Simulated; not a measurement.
**Si₂ (triplet): from Hartree-Fock to the top rungs, cc-pVDZ**

Aim: climb from Hartree-Fock through coupled cluster and multireference methods for Si₂ (triplet) at one geometry and basis, and see what each rung misses.

Computed with an electronic-structure code, Gaussian basis. Level: cc-pVDZ, core rule «outside noble gas», up to 10 orbitals frozen.

Plan: UHF; CCSD(T) on ROHF; CCSD(T) on UHF; BCCD(T) on ROHF; CISD; CCSDT(Q) on ROHF; CCSDT(Q) on UHF; CISDTQ; CASSCF and MRCISD+Q, 8 electrons in 8 orbitals; CASSCF and NEVPT2, 8 electrons in 8 orbitals.

11 further runs of the same task are left out: 1 that didn't finish, 10 set aside as unsound or not needed.

### Step 1. The geometry

The geometry is a PBE0/def2-TZVP stationary point (not a proven minimum) of the parent state, kept for this charge and spin.

2 atoms, charge 0, spin multiplicity 3.

Atoms are counted from 1 here; the program's logs count them from 0.

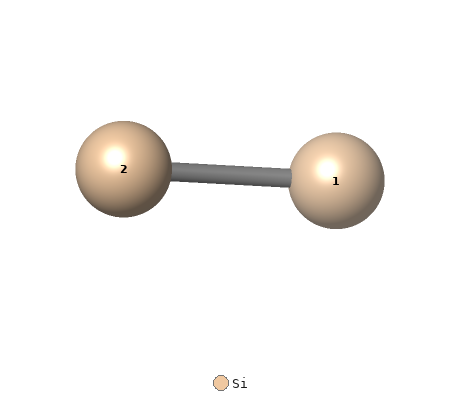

The structure; silicon light orange; atoms are numbered from 1 in the order of the file.

In the tables R marks a restricted open-shell determinant and U an unrestricted one; 'valence' is the active space of 8 electrons in 8 orbitals; energies count from the table's Hartree-Fock row.

### Step 2. UHF

in.yaml reads:

```yaml
crystal:
  periodic: [false, false, false]
  atoms:
    - {symbol: Si, position_ang: [0.000000, 0.000000, 0.000000]}
    - {symbol: Si, position_ang: [0.000000, 0.000000, 2.286080]}
basis:
  gaussian: {orbitals: cc-pVDZ}
magnetization: {spin_polarized: true, initial_magnetization: 2}
hamiltonian: {xc: hf}
output: {orbitals: {seedname: orbitals}}
```

Run with:

```bash
$ dft run in.yaml --threads 1 --pin off --events-out ev --progress --plain --max-ram 2393MiB
```

Standard output:

```text
Functional definition: HF
  name "HF"
  cite "Fock, Z. Phys. 61, 126 (1930) doi:10.1007/BF01340294"
  parent pbe
  exchange = exact_x
  correlation = 0
370 factors; integrals over basis functions are off by at most 9.7e-4 eV
mean field evaluation 1: about -15720.4772 eV, gradient 4.3e0 eV
mean field evaluation 2: about -15720.6186 eV, gradient 4.4e0 eV
mean field evaluation 4: about -15720.9688 eV, gradient 3.6e-1 eV
mean field evaluation 8: about -15720.9740 eV, gradient 9.1e-5 eV
mean field evaluation 16: about -15721.0436 eV, gradient 6.0e-1 eV
mean field evaluation 32: about -15721.2700 eV, gradient 5.9e-5 eV
mean field evaluation 64: about -15721.6110 eV, gradient 2.2e-1 eV
mean field evaluation 96: about -15721.2303 eV, gradient 7.8e-1 eV
mean field evaluation 128: about -15721.5523 eV, gradient 1.9e0 eV
mean field -15721.62788433 eV, -577.7591682472 hartree, gradient 4.3e-7 eV, S^2 2.014886; 4 other end points of the search recorded, 0 dependent functions left out
reference -15721.62788433 eV, -577.7591682472 hartree; 15, 13 occupied and 21, 23 virtual orbitals, 370 factors
Total energy: -15721.62788433 eV, -577.7591682472 hartree
```

Wall time 0.66 s (1 thread of Arm Neoverse V2, shared host).

From the report: ⟨S²⟩ of the determinant 2.015 (pure triplet: 2.00).

### Step 3. CCSD(T) on ROHF

in.yaml reads:

```yaml
crystal:
  periodic: [false, false, false]
  atoms:
    - {symbol: Si, position_ang: [0.000000, 0.000000, 0.000000]}
    - {symbol: Si, position_ang: [0.000000, 0.000000, 2.286080]}
basis:
  gaussian: {orbitals: cc-pVDZ}
magnetization: {spin_polarized: false, initial_magnetization: 2}
correlation: {method: ccsd_t, electrons: outside_noble_gas}
```

Launched as before.

Standard output, cut to the lines that bear on the results:

```text
Functional definition: HF
  name "HF"
  cite "Fock, Z. Phys. 61, 126 (1930) doi:10.1007/BF01340294"
  parent pbe
[...]
370 factors; integrals over basis functions are off by at most 9.7e-4 eV
[...]
mean field -15721.54001164 eV, -577.7559389852 hartree, gradient 1.6e-6 eV, S^2 2.000000; 14 other end points of the search recorded, 0 dependent functions left out
[...]
determinant -15721.54001164 eV, -577.7559389852 hartree, with singles and doubles -15725.99825159 eV, -577.9197762815 hartree
determinant -15720.82977730 eV, -577.7298383547 hartree, with singles and doubles -15725.79330251 eV, -577.9122445418 hartree
determinant -15719.35981764 eV, -577.6758183336 hartree, with singles and doubles -15723.60053940 eV, -577.8316619838 hartree
determinant -15718.38326659 eV, -577.6399307444 hartree, with singles and doubles -15722.97632210 eV, -577.8087224211 hartree
determinant -15718.19808680 eV, -577.6331255126 hartree, with singles and doubles -15723.26570411 eV, -577.8193570138 hartree
determinant -15718.14920407 eV, -577.6313291052 hartree, with singles and doubles -15723.02186658 eV, -577.8103961499 hartree
determinant -15721.54001164 eV, -577.7559389852 hartree, with singles and doubles -15725.99819187 eV, -577.9197740868 hartree
determinant -15720.82977730 eV, -577.7298383547 hartree, with singles and doubles -15725.79321968 eV, -577.9122414979 hartree
[...]
10 core orbitals not correlated: weight in the atoms' cores, before any rotation towards them, 1.000 or more for the frozen orbitals, at most 0.000 for the correlated occupied ones
reference -15721.54001164 eV, -577.7559389852 hartree; 5, 3 occupied and 21, 23 virtual orbitals, 370 factors
second order -3.54799085 eV of doubles, -0.04667342 eV of singles
cycle   1  -4.45818049 eV  change   -2.6e-7 eV  update   6.5e-7
perturbative correction -0.20672492 eV, -0.0075970009 hartree
Total energy: -15726.20491706 eV, -577.9273710973 hartree
```

It took 2.5 s on 1 thread of Arm Neoverse V2, shared host.

From the report: correlation -4.6649 eV; T1 0.020; largest double amplitude 0.10.

### Step 4. CCSD(T) on UHF

Changes to in.yaml since step 3:

```diff
@@ -7,3 +7,3 @@
   gaussian: {orbitals: cc-pVDZ}
-magnetization: {spin_polarized: false, initial_magnetization: 2}
+magnetization: {spin_polarized: true, initial_magnetization: 2}
 correlation: {method: ccsd_t, electrons: outside_noble_gas}
```

The command is unchanged.

Standard output, cut to the lines that bear on the results:

```text
Functional definition: HF
  name "HF"
  cite "Fock, Z. Phys. 61, 126 (1930) doi:10.1007/BF01340294"
  parent pbe
[...]
370 factors; integrals over basis functions are off by at most 9.7e-4 eV
[...]
mean field -15721.62788433 eV, -577.7591682472 hartree, gradient 3.7e-7 eV, S^2 2.014886; 20 other end points of the search recorded, 0 dependent functions left out
determinant -15721.62788433 eV, -577.7591682472 hartree, with singles and doubles -15726.00221173 eV, -577.9199218138 hartree
determinant -15721.27002974 eV, -577.7460173333 hartree, with singles and doubles -15725.75058843 eV, -577.9106748282 hartree
determinant -15720.97405042 eV, -577.7351402940 hartree, with singles and doubles -15725.80434594 eV, -577.9126503802 hartree
determinant -15720.20940068 eV, -577.7070399344 hartree, with singles and doubles -15723.95252663 eV, -577.8445972759 hartree
[...]
determinant -15718.23657172 eV, -577.6345398074 hartree, with singles and doubles -15723.02693635 eV, -577.8105824604 hartree
determinant -15721.62788433 eV, -577.7591682472 hartree, with singles and doubles -15726.00210742 eV, -577.9199179808 hartree
determinant -15721.27002974 eV, -577.7460173333 hartree, with singles and doubles -15725.77097863 eV, -577.9114241542 hartree
determinant -15720.97405042 eV, -577.7351402940 hartree, with singles and doubles -15725.80418656 eV, -577.9126445230 hartree
10 core orbitals not correlated: weight in the atoms' cores, before any rotation towards them, 1.000 or more for the frozen orbitals, at most 0.000 for the correlated occupied ones
reference -15721.62788433 eV, -577.7591682472 hartree; 5, 3 occupied and 21, 23 virtual orbitals, 370 factors
second order -3.48957598 eV of doubles, -0.00000000 eV of singles
cycle   1  -4.37422360 eV  change   -5.1e-7 eV  update   6.2e-7
perturbative correction -0.20239149 eV, -0.0074377500 hartree
Total energy: -15726.20449942 eV, -577.9273557495 hartree
```

Wall time 3 s (1 thread of Arm Neoverse V2, shared host).

From the report: ⟨S²⟩ of the determinant 2.015 (pure triplet: 2.00); correlation -4.5766 eV; T1 0.018; largest double amplitude 0.10.

### Step 5. BCCD(T) on ROHF

in.yaml reads:

```yaml
crystal:
  periodic: [false, false, false]
  atoms:
    - {symbol: Si, position_ang: [0.000000, 0.000000, 0.000000]}
    - {symbol: Si, position_ang: [0.000000, 0.000000, 2.286080]}
basis:
  gaussian: {orbitals: cc-pVDZ}
magnetization: {spin_polarized: false, initial_magnetization: 2}
correlation: {method: bccd_t, electrons: outside_noble_gas}
```

Same command.

Standard output, cut to the lines that bear on the results:

```text
Functional definition: HF
  name "HF"
  cite "Fock, Z. Phys. 61, 126 (1930) doi:10.1007/BF01340294"
  parent pbe
[...]
370 factors; integrals over basis functions are off by at most 9.7e-4 eV
[...]
mean field -15721.54001164 eV, -577.7559389852 hartree, gradient 1.6e-6 eV, S^2 2.000000; 14 other end points of the search recorded, 0 dependent functions left out
[...]
determinant -15721.54001164 eV, -577.7559389852 hartree, with singles and doubles -15725.99825159 eV, -577.9197762815 hartree
determinant -15720.82977730 eV, -577.7298383547 hartree, with singles and doubles -15725.79330251 eV, -577.9122445418 hartree
determinant -15719.35981764 eV, -577.6758183336 hartree, with singles and doubles -15723.60053940 eV, -577.8316619838 hartree
determinant -15718.38326659 eV, -577.6399307444 hartree, with singles and doubles -15722.97632210 eV, -577.8087224211 hartree
determinant -15718.19808680 eV, -577.6331255126 hartree, with singles and doubles -15723.26570411 eV, -577.8193570138 hartree
determinant -15718.14920407 eV, -577.6313291052 hartree, with singles and doubles -15723.02186658 eV, -577.8103961499 hartree
determinant -15721.54001164 eV, -577.7559389852 hartree, with singles and doubles -15725.99819187 eV, -577.9197740868 hartree
determinant -15720.82977730 eV, -577.7298383547 hartree, with singles and doubles -15725.79321968 eV, -577.9122414979 hartree
[...]
10 core orbitals not correlated: weight in the atoms' cores, before any rotation towards them, 1.000 or more for the frozen orbitals, at most 0.000 for the correlated occupied ones
reference -15721.54001164 eV, -577.7559389852 hartree; 5, 3 occupied and 21, 23 virtual orbitals, 370 factors
second order -3.54799085 eV of doubles, -0.04667342 eV of singles
cycle   1  -4.45484175 eV  change    3.3e-3 eV  update   3.7e-3
[...]
cycle   7  -4.45398950 eV  change    4.8e-6 eV  update   4.7e-6
perturbative correction -0.21102226 eV, -0.0077549250 hartree
Total energy: -15726.20502340 eV, -577.9273750052 hartree
```

Wall time 2.3 s (1 thread of Arm Neoverse V2, shared host).

From the report: correlation -4.6650 eV; largest double amplitude 0.10.

### Step 6. CISD

Changes to in.yaml since step 5:

```diff
@@ -8,2 +8,2 @@
 magnetization: {spin_polarized: false, initial_magnetization: 2}
-correlation: {method: bccd_t, electrons: outside_noble_gas}
+correlation: {active_space: {ras: {orbitals: [3, 2, 21], electrons: 8, max_holes: 2, max_particles: 2}, fixed_orbitals: true}}
```

The command is unchanged.

Standard output:

```text
Functional definition: HF
  name "HF"
  cite "Fock, Z. Phys. 61, 126 (1930) doi:10.1007/BF01340294"
  parent pbe
  exchange = exact_x
  correlation = 0
370 factors; integrals over basis functions are off by at most 9.7e-4 eV
mean field evaluation 1: about -15720.4840 eV, gradient 3.9e0 eV
mean field evaluation 2: about -15720.6176 eV, gradient 4.2e0 eV
mean field evaluation 4: about -15720.8242 eV, gradient 3.6e-1 eV
mean field evaluation 8: about -15720.8297 eV, gradient 5.4e-2 eV
mean field evaluation 16: about -15720.8912 eV, gradient 4.9e-1 eV
mean field evaluation 32: about -15720.6268 eV, gradient 4.5e0 eV
mean field evaluation 64: about -15721.5391 eV, gradient 1.2e-1 eV
mean field -15721.54001164 eV, -577.7559389852 hartree, gradient 1.6e-6 eV, S^2 2.000000; 9 other end points of the search recorded, 0 dependent functions left out
reference -15721.54001164 eV, -577.7559389852 hartree; 15, 13 occupied and 21, 23 virtual orbitals, 370 factors
state -15725.69585403 eV, -577.9086633761 hartree
Total energy: -15725.69585403 eV, -577.9086633761 hartree
```

Run time: 1.2 s. Hardware: 1 thread of Arm Neoverse V2, shared host.

From the report: 4,776 determinants.

### Step 7. CCSDT(Q) on ROHF

Changes to in.yaml since step 6:

```diff
@@ -8,2 +8,2 @@
 magnetization: {spin_polarized: false, initial_magnetization: 2}
-correlation: {active_space: {ras: {orbitals: [3, 2, 21], electrons: 8, max_holes: 2, max_particles: 2}, fixed_orbitals: true}}
+correlation: {method: ccsdt_q, electrons: outside_noble_gas}
```

The command is unchanged.

Standard output, cut to the lines that bear on the results:

```text
Functional definition: HF
  name "HF"
  cite "Fock, Z. Phys. 61, 126 (1930) doi:10.1007/BF01340294"
  parent pbe
[...]
659 factors; integrals over basis functions are off by at most 1.3e-7 eV
[...]
mean field -15721.54005375 eV, -577.7559405326 hartree, gradient 1.7e-6 eV, S^2 2.000000; 14 other end points of the search recorded, 0 dependent functions left out
[...]
determinant -15721.54005375 eV, -577.7559405326 hartree, with singles and doubles -15725.99829794 eV, -577.9197779848 hartree
determinant -15720.82981248 eV, -577.7298396475 hartree, with singles and doubles -15725.79333648 eV, -577.9122457901 hartree
determinant -15719.35983589 eV, -577.6758190043 hartree, with singles and doubles -15723.60058101 eV, -577.8316635130 hartree
determinant -15718.38330136 eV, -577.6399320222 hartree, with singles and doubles -15722.97637444 eV, -577.8087243446 hartree
determinant -15718.19810151 eV, -577.6331260533 hartree, with singles and doubles -15723.26580752 eV, -577.8193608139 hartree
determinant -15718.14920235 eV, -577.6313290424 hartree, with singles and doubles -15723.02006265 eV, -577.8103298564 hartree
determinant -15721.54005375 eV, -577.7559405326 hartree, with singles and doubles -15725.99823834 eV, -577.9197757945 hartree
determinant -15720.82981248 eV, -577.7298396475 hartree, with singles and doubles -15725.79325270 eV, -577.9122427112 hartree
10 core orbitals not correlated: weight in the atoms' cores, before any rotation towards them, 1.000 or more for the frozen orbitals, at most 0.000 for the correlated occupied ones
reference -15721.54005375 eV, -577.7559405326 hartree; 5, 3 occupied and 21, 23 virtual orbitals, 659 factors
second order -3.54799281 eV of doubles, -0.04667328 eV of singles
cycle   1  -4.19458238 eV  change   -6.0e-1 eV  update   9.1e-2
[...]
cycle  16  -4.70972880 eV  change    1.2e-7 eV  update   2.3e-7
perturbative correction -0.01641085 eV, -0.0006030876 hartree
Total energy: -15726.26619339 eV, -577.9296229610 hartree
```

It took 6 s on 1 thread of Arm Neoverse V2, shared host.

From the report: correlation -4.7261 eV; T1 0.021; largest double amplitude 0.12.

[end of part 1 of 2]
